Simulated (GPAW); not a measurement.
# How Sc absorbs and reflects light, part 2 of 2

Aim: the dielectric function of Sc, and the optical constants that follow from it.

GPAW 26.7.0; DFT, PBE, plane-wave PAW (GPAW data sets), scalar-relativistic, RPA, optical limit.

So far. Step 2 (Ground state): There are states at the Fermi level within the smearing, so the occupations stay smeared and the carriers get a Drude term.

## 4. Dielectric function, RPA (continued)

Values under 1 per cm are given as 1; sum at mesh points, not converged in k. Table of absorption coefficient by photon energy:

```tsv
photon energy (eV)	E ∥ x (1/cm)	E ∥ z (1/cm)
1.01	2.9e5	2.5e5
1.99	6.3e5	6.4e5
3.02	6.9e5	7.9e5
3.98	8.7e5	9.2e5
4.98	5.8e5	6.5e5
6.02	1.4e6	1.2e6
6.99	8.8e5	1.0e6
8.03	1.3e6	1.3e6
9.02	1.1e6	1.2e6
10.03	9.8e5	1.0e6
11.03	8.3e5	6.6e5
12.02	6.5e5	6.0e5
13.00	4.4e5	3.0e5
```

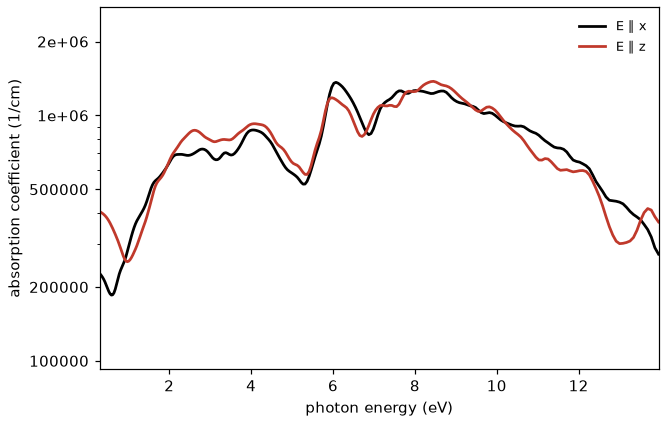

Absorption coefficient, plotted against photon energy.

The reflectivity at normal incidence has structure finer than the step of the table below, so its rows give means over 0.5 eV, whole bins alone (the curve runs from 0.305 to 14.0 eV). Peaks (eV: height): E ∥ x 4.16: 46.1, 6.28: 49.9, 8.83: 52.0; E ∥ z 2.66: 60.4, 6.18: 44.2, 9.02: 61.0, 10.10: 62.6.

Sum at mesh points, not converged in k. The reflectivity at normal incidence by photon energy; means over each step:

```tsv
photon energy (eV)	E ∥ x (%)	E ∥ z (%)
1.0	52.4	50.9
1.5	53.3	49.9
2.0	54.3	54.3
2.5	51.9	58.9
3.0	46.4	54.4
3.5	39.9	48.0
4.0	44.4	50.4
4.5	40.4	48.9
5.0	22.5	30.1
5.5	21.5	22.7
6.0	42.1	40.8
6.5	45.5	37.0
7.0	28.4	30.1
7.5	37.5	34.1
8.0	42.8	40.5
8.5	46.4	51.4
9.0	49.9	59.8
9.5	47.7	55.0
10.0	45.8	59.8
10.5	41.8	56.4
11.0	40.7	42.7
11.5	36.0	32.6
12.0	32.2	28.1
12.5	27.5	28.0
13.0	19.2	15.1
13.5	15.6	9.86
```

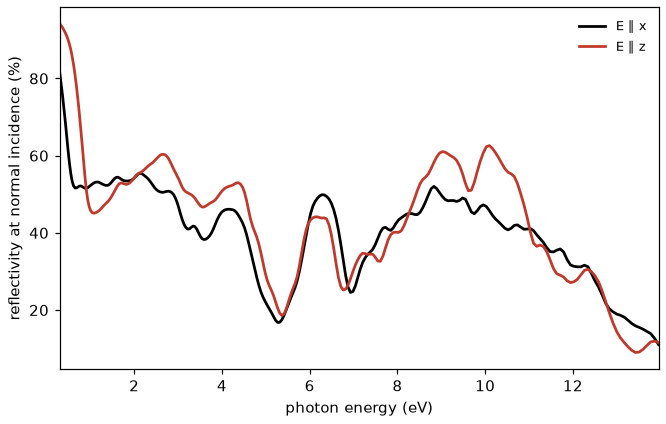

Reflectivity at normal incidence against photon energy.

The loss function −Im 1/ε at q → 0 has structure finer than the step of the table below, so its rows give means over 1 eV, whole bins alone (the curve runs from 0.305 to 14.0 eV). Peaks (eV: height): E ∥ x 12.7: 3.46; E ∥ z 12.7: 4.32.

Sum at mesh points, not converged in k. Loss function −Im 1/ε at q → 0 against energy loss; means over each step:

```tsv
energy loss (eV)	E ∥ x	E ∥ z
1	0.0392	0.0477
2	0.0590	0.0500
3	0.119	0.0920
4	0.158	0.135
5	0.305	0.313
6	0.155	0.205
7	0.301	0.315
8	0.272	0.264
9	0.363	0.282
10	0.654	0.516
11	1.18	1.61
12	2.30	2.68
13	3.15	2.95
```

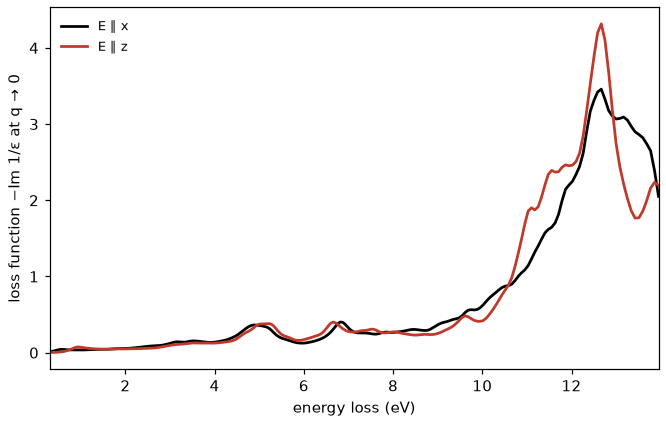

Loss function −Im 1/ε at q → 0, plotted against energy loss.

The Im ε, E ∥ x has structure finer than the step of the table below, so its rows give means over 0.5 eV, whole bins alone (the curve runs from 0.305 to 14.0 eV). Peaks (eV: height): without local fields 5.92: 7.83; with local fields 5.92: 7.93.

Sum at mesh points, not converged in k. The Im ε, E ∥ x by photon energy; means over each step:

```tsv
photon energy (eV)	without local fields	with local fields
1.0	24.9	23.8
1.5	23.0	22.0
2.0	16.9	17.2
2.5	10.8	11.0
3.0	7.49	7.42
3.5	6.64	6.57
4.0	6.02	6.07
4.5	3.43	3.45
5.0	2.79	2.78
5.5	4.26	4.23
6.0	6.42	6.58
6.5	2.84	2.93
7.0	3.10	3.02
7.5	3.29	3.34
8.0	2.39	2.50
8.5	1.73	1.85
9.0	1.11	1.21
9.5	0.853	0.942
10.0	0.677	0.760
10.5	0.578	0.656
11.0	0.460	0.529
11.5	0.384	0.455
12.0	0.316	0.386
12.5	0.247	0.305
13.0	0.234	0.295
13.5	0.203	0.258
```

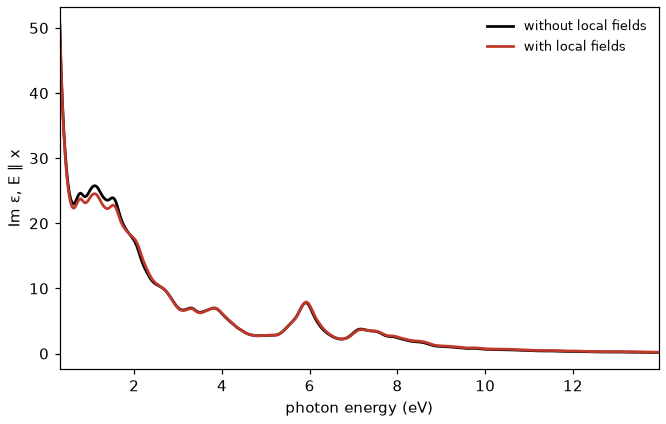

Im ε, E ∥ x against photon energy.

Optical constants at common wavelengths, from n + ik = √ε:

```tsv
wavelength (nm)	n x	k x	R (%) x	1/α x	n z	k z	R (%) z	1/α z
1064	4.00	3.027	53.2	28 nm	3.29	2.394	45.5	35 nm
800	3.56	3.190	54.0	20 nm	3.71	2.817	50.7	23 nm
532	2.11	2.934	53.8	14 nm	2.55	3.369	57.4	13 nm
450	1.79	2.600	50.8	14 nm	1.63	3.044	59.7	12 nm
308	1.41	2.137	45.7	11 nm	1.24	2.263	51.1	11 nm
248	1.21	1.149	21.9	17 nm	0.99	1.272	29.1	16 nm
193	0.86	1.811	49.0	8.5 nm	0.83	1.557	42.6	9.9 nm
```

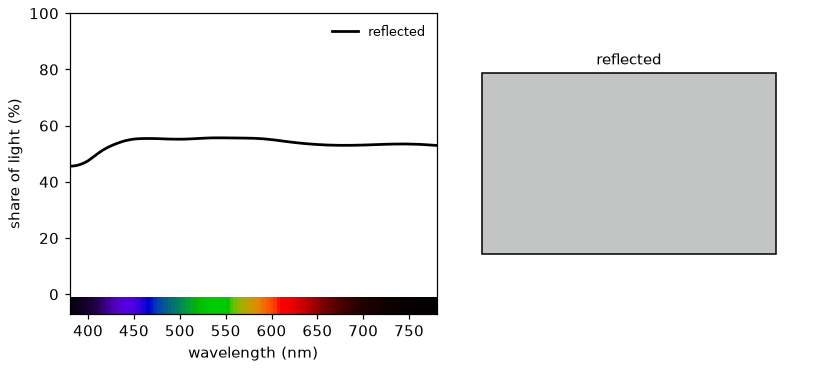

Light reflected across the visible range, with the colour that it makes of daylight (sRGB).

A polished face would reflect 55 % of daylight and look light grey (CIE x = 0.312, y = 0.331 under D65).

## 5. Outcome

**Reading.** At this level (PBE, RPA) Sc is a metal. The mesh is too coarse to trust the carriers' weight, the reflectivity or the colour to better than tens of per cent. A polished face would reflect 55 % of daylight and look light grey (CIE x = 0.312, y = 0.331 under D65). The carriers' damping of 0.05 eV is typed, not computed; it shapes the response at the lowest energies. In this version of GPAW the matrix elements of the optical limit are incomplete, which can lower ε − 1 by up to a tenth where first-row anions or d states rule, and shift it by more in d metals. GPAW's carrier term has the form −ωp²/(ω + i·rate)², which damps like twice the rate and fails at low energy, so the curves leave the lowest energies out. The sum runs over mesh points 0.15 Å⁻¹ apart with no interpolation, so peaks are partly noise of the mesh, and the Drude plasma energy, a sum over the Fermi surface, isn't converged.

What the underlying runs cost (GPAW, PBE, Sc, 2 atoms, cutoff 500 eV), all on 1 thread of Intel Xeon at 2.70GHz, shared host:

| run | k-mesh | local-field cutoff | wall time |
| --- | --- | --- | --- |
| SCF | 9×9×4 | – | 32 s |
| states at fixed density | 15×15×8 | – | 7.8 min |
| dielectric function | 15×15×8 | 50 eV | 51 s |

Each time is that of one step. Some steps read the files of earlier runs, which need not all be listed here.

[Machine, clock and banner lines and Python warnings are left out of the logs.]

[Logs are printed without paths, hosts, clocks, repeated set-up lines and the standing remarks that a program may print on its own settings, such as how far it seeks lower states.]

[Hosts, paths, dates, database ids (printed as entryN), source tags and the programs' standing remarks are cut or masked in the printed files.]
